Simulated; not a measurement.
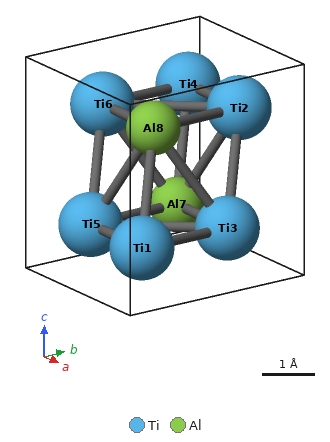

Fig. 1: The input geometry (ball-and-stick view of the cell of the calculation, seen slightly off an axis; atoms are numbered from 1 in the order of the input). An atom can appear more than once, as a periodic image. Near neighbours in the periodic cell (some may lie outside the picture): Ti has 4 Al at 2.62 to 2.75 Å and 8 Ti at 2.65 to 2.80 Å; Al has 12 Ti at 2.62 to 2.75 Å.

## Single-point calculation of Ti3Al

The run: single-point calculation of Ti3Al (P6₃/mmc, 8 atoms in the cell). Method and program: DFT LDA, scalar-relativistic, plane waves, PAW, PAW set soft_1, no spin polarisation.

The structure derives from an entry of the Crystallography Open Database. Figures and captions count atoms from 1; the log counts them from 0 in places.

The input
```yaml
crystal:
  lattice:
    - [5.5033, 0.0, 0.0]
    - [-2.75165, 4.7659976046, 0.0]
    - [0.0, 0.0, 4.2012]
  atoms:
    - { symbol: Ti, position: [0.8302530221, 0.1697469779, 0.25] }
    - { symbol: Ti, position: [0.6605060441, 0.8302530221, 0.75] }
    - { symbol: Ti, position: [0.8302530221, 0.6605060441, 0.25] }
    - { symbol: Ti, position: [0.1697469779, 0.8302530221, 0.75] }
    - { symbol: Ti, position: [0.3394939559, 0.1697469779, 0.25] }
    - { symbol: Ti, position: [0.1697469779, 0.3394939559, 0.75] }
    - { symbol: Al, position: [0.3333333333, 0.6666666667, 0.25] }
    - { symbol: Al, position: [0.6666666667, 0.3333333333, 0.75] }
basis:
  ecutwfc: 520.0
kpoints:
  mp_grid: { grid: [9, 9, 10] }
hamiltonian:
  xc: lda
  pseudopotentials: { kind: paw, paw: { folder: soft_1 } }
scf:
  occupations: { method: gaussian, width: 0.15 }
output:
  forces: true
  stress: true
  eigenvalues: true
  write_density: true
  write_potential: true
  elf: true
  volumetric_format: npy
```

Launched with:
```bash
dft run input.yaml --threads 4 --pin off --max-ram 8192MiB --backend cpu --events-out ev --progress --plain --runs-dir out
```

What the program printed
```
Warning: [file] the record states the generating functional pbe (its physics header spells it `PBE`), which answers neither for hamiltonian.xc's functional nor for the lda family's — results may be inconsistent (PPs are generated against a specific XC)
Warning: [file] the record states the generating functional pbe (its physics header spells it `PBE`), which answers neither for hamiltonian.xc's functional nor for the lda family's — results may be inconsistent (PPs are generated against a specific XC)
Engine: dft, aarch64-unknown-linux-gnu
Pseudopotentials: kind: paw
Pseudopotential: Ti, paw, valence charge 12, recommended cutoff 420 eV (normal), [file]
Pseudopotential: Al, paw, valence charge 3, recommended cutoff 420 eV (normal), [file]
Functional definition: SPW92
  exchange = slater_x
  correlation = pw_c
Crystal: 8 atoms, lattice volume = 110.192 Å³
Basis set: ecut = 520 eV, 2961 PW (Γ)
Bands: 47, of which v1, the nominal top of the filled ones, is band 39 counted from 1 (38 counted from 0)
Symmetry: 24 space group operations
Space group: P63/mmc (ITA 194), of the structure as read, at distance tolerance 4.8e-5 Å
k-points: 72 of 810
Non-local potential: Ti, projectors of the file, l = 0: 3, l = 1: 2, l = 2: 3, l = 3: 1
Non-local potential: Al, projectors of the file, l = 0: 2, l = 1: 2, l = 2: 1
PAW form: soft (Blöchl's): semilocal exchange-correlation on the pseudo side does not see the compensation charge
PAW frozen core: Ti, regenerated for the run's functional, and the local potential with it (the file was generated under x = pbe(κ = 0.804, μ = 0.2195149727645171), c = pbe(β = 0.06672455060314922))
PAW frozen core: Al, regenerated for the run's functional, and the local potential with it (the file was generated under x = pbe(κ = 0.804, μ = 0.2195149727645171), c = pbe(β = 0.06672455060314922))
PAW one-centre angular grid: Ti, 590 points (default); XC on 64 Gauss nodes
PAW one-centre angular grid: Al, 110 points (default); XC on 64 Gauss nodes
Initial density: superposition of atomic densities (chi_scale 0.1, normalization cell, long waves kept (reshape's long-wave potential 0.00 eV rms))
Initial wavefunctions: pseudopotential atomic-orbital guess
Functional: x = slater, c = lda
SCF iter   1: F=—  HF=-15730.173829 eV  |F-HF|=—  |Δ(HF+E_count)|=         —  Δρ=5.36e-2  dr2=2.97e0  ethr=3.10e-3  ⟨swp⟩=6.3  Hψ=11703  notcnv=0
preconditioner: auto → Kerker (q_TF=auto, 2.576 Å⁻¹)  [metal: Δε(μ)=0.023 eV  Ē_g=3.577 eV  σ=0.150 eV  W_gap=0.09  n_scr=26 (ndim 8)  ℏωp=19.4 eV  f_vac=0.000  D(μ)=3.77/eV (n_scr^D=26)]
SCF iter   2: F=—  HF=-15729.237045 eV  |F-HF|=—  |Δ(HF+E_count)|=   9.37e-1  Δρ=2.49e-2  dr2=6.63e-1  ethr=3.10e-3  ⟨swp⟩=2.0  Hψ=5285  notcnv=0  defer=97
SCF iter   3: F=—  HF=-15728.987768 eV  |F-HF|=—  |Δ(HF+E_count)|=   2.49e-1  Δρ=6.33e-3  dr2=5.81e-2  ethr=8.51e-4  ⟨swp⟩=2.0  Hψ=4694  notcnv=0  defer=97
SCF iter   4: F=—  HF=-15728.967417 eV  |F-HF|=—  |Δ(HF+E_count)|=   2.04e-2  Δρ=1.17e-3  dr2=2.75e-3  ethr=7.45e-5  ⟨swp⟩=2.0  Hψ=4443  notcnv=0  defer=97
SCF iter   5: F=—  HF=-15728.966432 eV  |F-HF|=—  |Δ(HF+E_count)|=   9.85e-4  Δρ=2.71e-4  dr2=4.98e-5  ethr=3.52e-6  ⟨swp⟩=2.0  Hψ=4357  notcnv=0  defer=97
SCF iter   6: F=—  HF=-15728.966419 eV  |F-HF|=—  |Δ(HF+E_count)|=   1.27e-5  Δρ=4.45e-5  dr2=1.59e-6  ethr=6.39e-8  ⟨swp⟩=3.0  Hψ=6895  notcnv=0  defer=97
SCF iter   7: F=—  HF=-15728.966419 eV  |F-HF|=—  |Δ(HF+E_count)|=   5.58e-7  Δρ=1.11e-5  dr2=1.09e-7  ethr=1.28e-10  ⟨swp⟩=14.0  Hψ=21728  notcnv=0
SCF iter   8: F=-15728.966419 eV  HF=-15728.966419 eV  |F-HF|=1.39e-9  |Δ(HF+E_count)|=   3.94e-8  Δρ=1.39e-6  dr2=2.23e-9  ethr=1.28e-10  ⟨swp⟩=7.0  Hψ=16970  notcnv=0
SCF 1 converged in 8 iterations: F = -15728.966419 eV  dr2 = 2.23e-9
  greatest PAW one-centre occupation: 0.998 electrons in one spin orbital (limit 2), on the Ti atom at site 4 (counted from 0), in its partial waves of l = 0
```

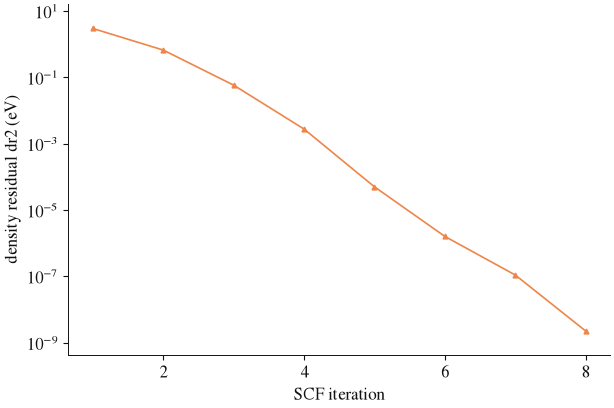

Fig. 2: Convergence of the self-consistent field: density residual dr2 against the SCF iteration. The residual falls at every step.

```
SCF converged after 8 iterations
Free energy (F): -15728.966419 eV
Harris-Foulkes:  -15728.966419 eV  (|F-HF|=1.39e-9)
Internal energy: -15728.920425 eV  (E = F + TS)
E sigma→0 (E₀):  -15728.943422 eV
Entropy (-TS):   -0.045994 eV (-5.749 meV/atom)
Fermi energy:    14.782272 eV
--- Per-component energies (eV) ---
  E_band       = -740.814305
  E_kinetic    = 1773.075492
  E_local      = -5404.857561  (includes V_loc(G=0)·N_el)
  E_nonlocal   = 421.586210
  E_hartree    = 2244.090096
  E_xc         = -779.916930
  E_vxc        = -947.715598  (∫ρ·V_xc dr)
  E_paw        = -6862.968101  (= ΣΔE_a)
  E_vpaw       = -1071.085898  (= ΣTr[D̂ρ^β])
  E_aug_tail   = -0.000159  (compensation charges beyond the density's cutoff)
  E_ewald      = -7121.996610
  E_core_change = 2.067137  (= ΣΔE_core)
  E_smearing   = -0.045994  (= −TS)
  E_closure    = 0.000000  (closes the sum)
  Σ components = -15728.966419   (vs F -15728.966419, Δ=0.00e0)
--- Forces (eV/Å), atoms counted from 1 ---
  atom   1  Ti     0.01772636    -0.01023432     0.00000000
  atom   2  Ti     0.01772636     0.01023432    -0.00000000
  atom   3  Ti    -0.00000000     0.02046864    -0.00000000
  atom   4  Ti    -0.01772636     0.01023432    -0.00000000
  atom   5  Ti    -0.01772636    -0.01023432     0.00000000
  atom   6  Ti    -0.00000000    -0.02046864     0.00000000
  atom   7  Al     0.00000000     0.00000000    -0.00000000
  atom   8  Al     0.00000000    -0.00000000     0.00000000
  max |Σ_I F_I| component: 2.66e-17 eV/Å
--- Stress (GPa, compression-positive) ---
       16.623278       0.000000       0.000000
        0.000000      16.623278       0.000000
        0.000000       0.000000      28.755212
  P = ⅓ Tr σ = 20.6673 GPa (206.673 kbar)
--- Band table (eV; the first three rows and the last of 72) ---
  k-point 0: bands = ["-40.9342", "-40.7421", "-40.7421", "-40.6836", "-40.6218", "-40.6218", "-18.0086", "-17.9549", "-17.6613", "-17.6594", "-17.6594", "-17.6392", "-17.6392", "-17.5474", "-17.5474", "-17.3781", "-17.1709", "-17.1709", "-17.0170", "-16.9762", "-16.9762", "-16.9749", "-16.9682", "-16.9682", "6.5897", "9.3354", "11.7831", "12.1408", "12.3348", "12.3348", "12.5459", "12.5459", "12.7082", "12.9861", "12.9861", "13.5762", "13.5762", "14.2729", "15.0366", "15.1993", "15.4471", "15.5790", "15.5790", "16.0642", "16.0642", "17.0263", "17.0263"]
  k-point 1: bands = ["-40.9282", "-40.7391", "-40.7391", "-40.6898", "-40.6247", "-40.6247", "-18.0003", "-17.9527", "-17.7525", "-17.7525", "-17.6537", "-17.5788", "-17.5788", "-17.5302", "-17.5302", "-17.3685", "-17.1552", "-17.1552", "-17.0376", "-16.9851", "-16.9773", "-16.9773", "-16.9664", "-16.9664", "6.6845", "9.2836", "11.9441", "12.0209", "12.3803", "12.3803", "12.5277", "12.5277", "12.6014", "13.0486", "13.0486", "13.5794", "13.5794", "14.2155", "15.2511", "15.2763", "15.3314", "15.6804", "15.6804", "15.9805", "15.9805", "17.0318", "17.0318"]
  k-point 2: bands = ["-40.9107", "-40.7306", "-40.7306", "-40.7079", "-40.6332", "-40.6332", "-17.9791", "-17.9467", "-17.8302", "-17.8302", "-17.6527", "-17.6527", "-17.6284", "-17.4065", "-17.4065", "-17.3407", "-17.1250", "-17.1250", "-17.0968", "-17.0145", "-16.9805", "-16.9805", "-16.9633", "-16.9633", "6.9592", "9.1614", "11.7246", "12.2491", "12.4076", "12.4830", "12.4830", "12.4872", "12.4872", "13.2321", "13.2321", "13.6239", "13.6239", "14.1916", "15.0978", "15.5042", "15.6496", "15.7727", "15.7727", "15.9348", "15.9348", "16.9747", "16.9747"]
  k-point 71: bands = ["-40.7589", "-40.7589", "-40.7337", "-40.7337", "-40.6819", "-40.6819", "-17.8518", "-17.8518", "-17.7713", "-17.7713", "-17.6754", "-17.6754", "-17.4362", "-17.4362", "-17.3942", "-17.3942", "-17.2074", "-17.2074", "-17.1383", "-17.1383", "-17.0198", "-17.0198", "-16.9983", "-16.9983", "9.3098", "9.3098", "10.8880", "10.8880", "11.9560", "11.9560", "12.8646", "12.8646", "13.4858", "13.4858", "14.2458", "14.2458", "14.3421", "14.3421", "14.5040", "14.5040", "15.4204", "15.4204", "15.7463", "15.7463", "15.7771", "15.7771", "16.6465"]
```

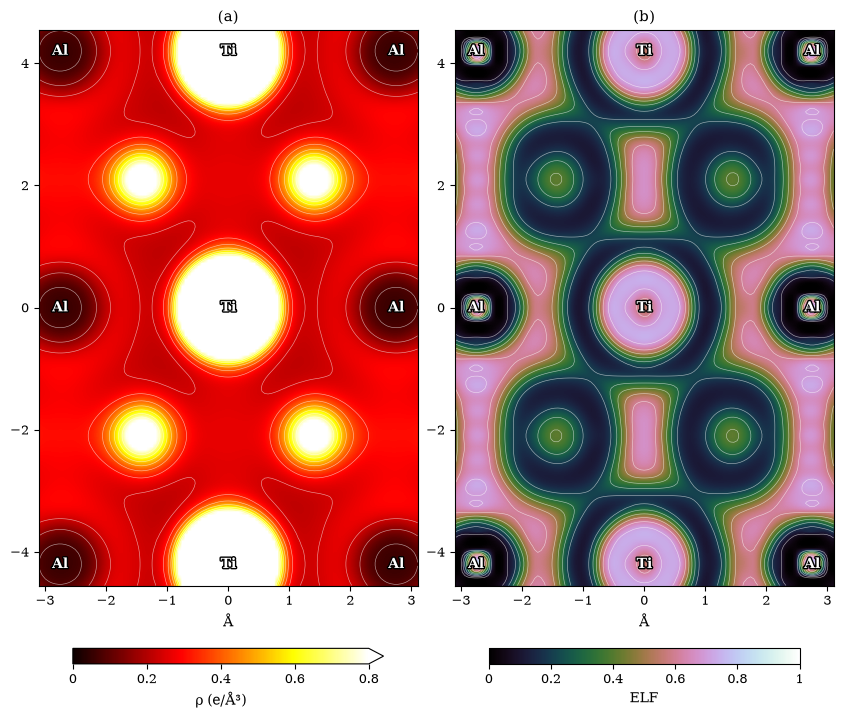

Fig. 3: (a) valence pseudo-density; (b) ELF on the (010) plane of the conventional cell. Away from the nuclei the density in this plane falls to 0.22 e/Å³ at its lowest. The strong features right at Ti lie inside the PAW spheres (semicore, d or f shells) and say nothing about bonding. Core electrons are frozen (PAW), so the fields are smoothed inside the atomic spheres.

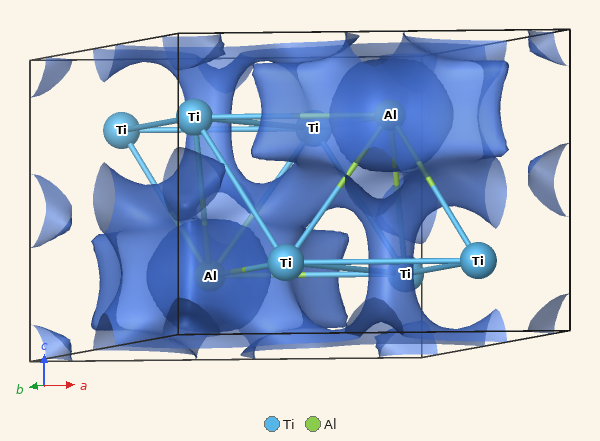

Fig. 4: Isosurface of the ELF at 0.5 (blue), seen at an oblique angle. Only the valence region is drawn (cores and ρ < 0.01 e/Å³ removed). Sticks mark near contacts. The outline is the cell set on symmetry axes. Values along the shortest contacts: Ti–Al (2.62 Å): the ELF is about 0.30 at the midpoint; no shared electron pair. Ti–Ti (2.65 Å): the ELF is about 0.15 at the midpoint; no localised pair between them.

Results in brief

- outcome: converged
- space group (tolerance 0.01 Å): P6₃/mmc (194)
- electrons treated: 78
- free energy: −15728.9664 eV
- Fermi energy: 14.782 eV
- gap on the k-point mesh: none (metallic)
- pressure: 20.67 GPa
- largest force (length of the vector): 0.020 eV/Å
- hardware: 4 threads of Arm Neoverse V2, 24 GiB of memory available, shared host
- wall time: 13 s (CPU time 51 s)
- peak memory: 0.66 GiB

Remarks

The program warns: the PAW datasets were made with another functional. The cell is under a pressure of 21 GPa at this level, so it is not at its equilibrium volume.
